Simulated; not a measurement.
**Energy of KZnF3 along an even scaling of the cell**

System: KZnF3 (Pm-3m, 5 atoms in the cell).
Method: Kohn-Sham DFT of a periodic cell, PBEsol, all-electron LAPW, scalar-relativistic, no spin polarisation.

The 7 runs differ only in the geometry, by an even scaling of the cell at fixed fractional positions. The structure derives from an entry of the Crystallography Open Database.

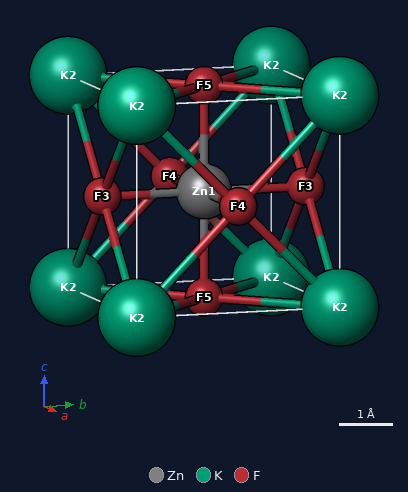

Figure 1. The structure of run 4 (ball-and-stick view of the cell of the calculation, seen slightly off an axis; atoms are numbered from 1 in the order of the input). An atom can appear more than once, as a periodic image.

### Input of run 4
```yaml
crystal:
  lattice:
    - [4.05, 0.0, 0.0]
    - [0.0, 4.05, 0.0]
    - [0.0, 0.0, 4.05]
  atoms:
    - { symbol: Zn, position: [0.5, 0.5, 0.5] }
    - { symbol: K, position: [0.0, 0.0, 0.0] }
    - { symbol: F, position: [0.5, 0.0, 0.5] }
    - { symbol: F, position: [0.0, 0.5, 0.5] }
    - { symbol: F, position: [0.5, 0.5, 0.0] }
kpoints:
  mp_grid: { grid: [7, 7, 7] }
scf:
  occupations: { method: fermi_dirac, width: 0.05 }
hamiltonian:
  xc: pbesol
  pseudopotentials: { kind: all_electron, lapw: { basis_error: 0.001 } }
output:
  forces: true
  stress: true
  eigenvalues: true
```

Command:
```bash
dft run input.yaml --threads 4 --pin off --max-ram 12288MiB --backend cpu --events-out ev --progress --plain --runs-dir out
```

Lattice vectors (Å) and fractional positions of run 4:
```
   4.050000    0.000000    0.000000
   0.000000    4.050000    0.000000
   0.000000    0.000000    4.050000
Zn  0.500000  0.500000  0.500000
K   0.000000  0.000000  0.000000
F   0.500000  0.000000  0.500000
F   0.000000  0.500000  0.500000
F   0.500000  0.500000  0.000000
```

Run 5 differs from it as follows:
```diff
-    - [4.05, 0.0, 0.0]
-    - [0.0, 4.05, 0.0]
-    - [0.0, 0.0, 4.05]
+    - [4.0768219737, 0.0, 0.0]
+    - [0.0, 4.0768219737, 0.0]
+    - [0.0, 0.0, 4.0768219737]
```

### Results, with one run withheld

```csv
run,volume per atom (Å³),"free energy per atom, from the lowest run given (meV)",pressure (GPa),gap on the mesh (eV)
1,12.489,13.79,5.80,4.02
2,12.755,5.98,3.67,3.96
3,13.020,1.50,1.77,3.90
4,13.286,0.00,0.07,3.84
5,13.552,?,?,?
6,13.817,4.69,−2.79,3.73
7,14.083,10.33,−3.99,3.68
```

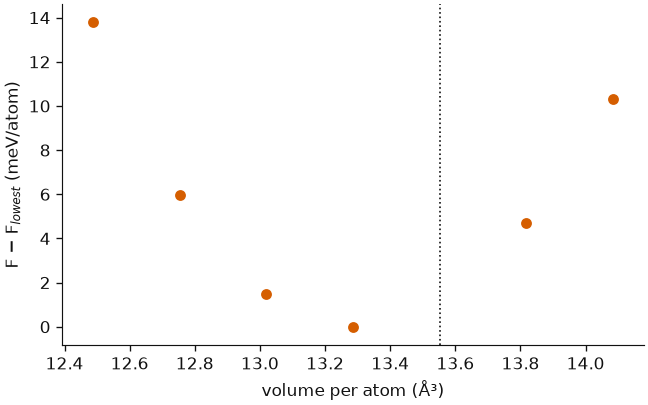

Figure 2. Free energy per atom of the runs given; the dotted line marks run 5.

Fit the runs given and predict run 5.

A cubic polynomial in V^(−2/3) (the Birch–Murnaghan form), fitted to the 6 runs given, misses them by at most 0.01 meV per atom. With x = V^(−2/3) − 0.17884 Å⁻², it reads F = 0.10966 + 319.81 x + 2.3537e+05 x² + 4.6421e+05 x³ (meV per atom). At run 5 it gives 1.16 meV per atom, and the run itself gives 1.16. The slope of the fit gives a pressure −dF/dV of −1.44 GPa there, and the run prints −1.44 GPa. The fit has its minimum at 13.298 Å³ per atom, where V d²F/dV² gives 79.7 GPa: the bulk modulus at this level, since symmetry fixes the shape and the positions. The gap on the mesh goes, without turning, from 4.02 eV in run 1 to 3.68 eV in run 7; run 5 has 3.79 eV. These are gaps of this functional on this mesh, which can miss the band edges; they aren't the measured gap.

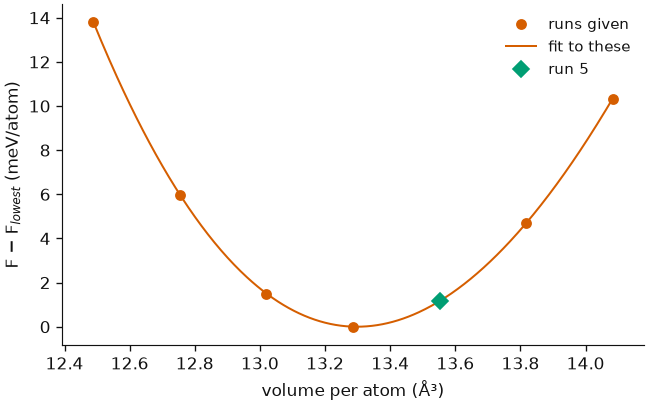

Figure 3. The fit and the withheld run.

### Output, shortened to warnings, some set-up lines, iterations and results (run 5)
```
Basis set: ecut = 409.73259063378237 eV, 1309 PW (Γ), exchange–correlation at level 2
Symmetry: 48 space group operations
k-points: 20 of 343
Initial density: superposition of atomic densities (chi_scale 0.1, normalization cell, long waves kept (reshape's long-wave potential 0.00 eV rms))
[...]
SCF iter   1: F=—  HF=-73336.818384 eV  |F-HF|=—  |Δ(HF+E_count)|=         —  Δρ=6.36e-2  dr2=3.27e0  ethr=5.11e-3  ⟨swp⟩=2.0  Hψ=4953  notcnv=0
SCF iter   2: F=—  HF=-73334.980948 eV  |F-HF|=—  |Δ(HF+E_count)|=    1.84e0  Δρ=1.60e-2  dr2=2.27e-1  ethr=3.55e-4  ⟨swp⟩=2.0  Hψ=4057  notcnv=0
SCF iter   3: F=—  HF=-73334.853235 eV  |F-HF|=—  |Δ(HF+E_count)|=   1.28e-1  Δρ=1.74e-2  dr2=2.95e-1  ethr=3.54e-4  ⟨swp⟩=2.7  Hψ=2393  notcnv=0
SCF iter   4: F=—  HF=-73334.841746 eV  |F-HF|=—  |Δ(HF+E_count)|=         —  Δρ=4.67e-3  dr2=1.85e-2  ethr=3.54e-4  ⟨swp⟩=2.6  Hψ=2244  notcnv=0
SCF iter   5: F=—  HF=-73334.792759 eV  |F-HF|=—  |Δ(HF+E_count)|=   4.90e-2  Δρ=1.65e-3  dr2=1.05e-3  ethr=2.89e-5  ⟨swp⟩=3.0  Hψ=2380  notcnv=0
SCF iter   6: F=—  HF=-73334.793230 eV  |F-HF|=—  |Δ(HF+E_count)|=   4.72e-4  Δρ=4.65e-4  dr2=2.24e-4  ethr=1.65e-6  ⟨swp⟩=3.0  Hψ=2485  notcnv=0
SCF iter   7: F=—  HF=-73334.793187 eV  |F-HF|=—  |Δ(HF+E_count)|=   4.30e-5  Δρ=6.45e-5  dr2=3.98e-6  ethr=3.50e-7  ⟨swp⟩=2.1  Hψ=2225  notcnv=0
SCF iter   8: F=—  HF=-73334.793188 eV  |F-HF|=—  |Δ(HF+E_count)|=   9.91e-7  Δρ=1.65e-5  dr2=1.83e-7  ethr=6.22e-9  ⟨swp⟩=3.0  Hψ=2332  notcnv=0
SCF iter   9: F=-73334.793188 eV  HF=-73334.793188 eV  |F-HF|=1.44e-8  |Δ(HF+E_count)|=   1.10e-7  Δρ=4.14e-6  dr2=1.53e-8  ethr=2.86e-10  ⟨swp⟩=3.0  Hψ=2348  notcnv=0
SCF 1 converged in 9 iterations: F = -73334.793188 eV  dr2 = 1.53e-8
SCF converged after 9 iterations
Free energy (F): -73334.793188 eV
Harris-Foulkes:  -73334.793188 eV  (|F-HF|=1.44e-8)
Internal energy: -73334.793188 eV  (E = F + TS)
E sigma→0 (E₀):  -73334.793188 eV
Fermi energy:    6.516174 eV
--- Per-component energies (eV) ---
  E_band       = -6945.330000
  E_kinetic    = 74325.653718
  E_xc         = -3626.702956
  E_electrostatic = -144033.743950  (all electrons and nuclei)
  E_smearing   = -0.000000  (= −TS)
  E_closure    = 0.000000  (closes the sum)
  E_atoms      = -73313.445919  (free atoms, spherical and without spin; not in F)
  Σ components = -73334.793188   (vs F -73334.793188, Δ=0.00e0)
  Basis errors (estimates in eV, not in F): energy 4.8e-4 per atom: plane waves 4.4e-4 (2.5e-4 summed), levels above the bands 7.3e-93, relativity 1.5e-7, radial functions 4.0e-5, core shells 5.0e-10; eigenvalues (radial functions only) 1.9e-5; not estimated: angular momenta, meshes, grids; target …
--- Forces (eV/Å), atoms counted from 1 ---
  atom   1  Zn     0.00000000     0.00000000     0.00000000
  atom   2  K      0.00000000     0.00000000     0.00000000
  atom   3  F      0.00000000    -0.00000000     0.00000000
  atom   4  F     -0.00000000    -0.00000000     0.00000000
  atom   5  F      0.00000000     0.00000000     0.00000000
  max |Σ_I F_I| component: 2.10e-29 eV/Å
--- Stress (GPa, compression-positive) ---
       -1.438507      -0.000000       0.000000
       -0.000000      -1.438507       0.000000
        0.000000       0.000000      -1.438507
  P = ⅓ Tr σ = -1.4385 GPa (-14.385 kbar)
```

Timing: 7 timed runs behind this (PBEsol single point; inputs of 5 atoms) took 3.6 to 4.3 s of wall time each (median 4.1 s), on 4 threads of Intel Xeon 6975P-C (Granite Rapids). The hosts were shared with other jobs. The program was a development build.
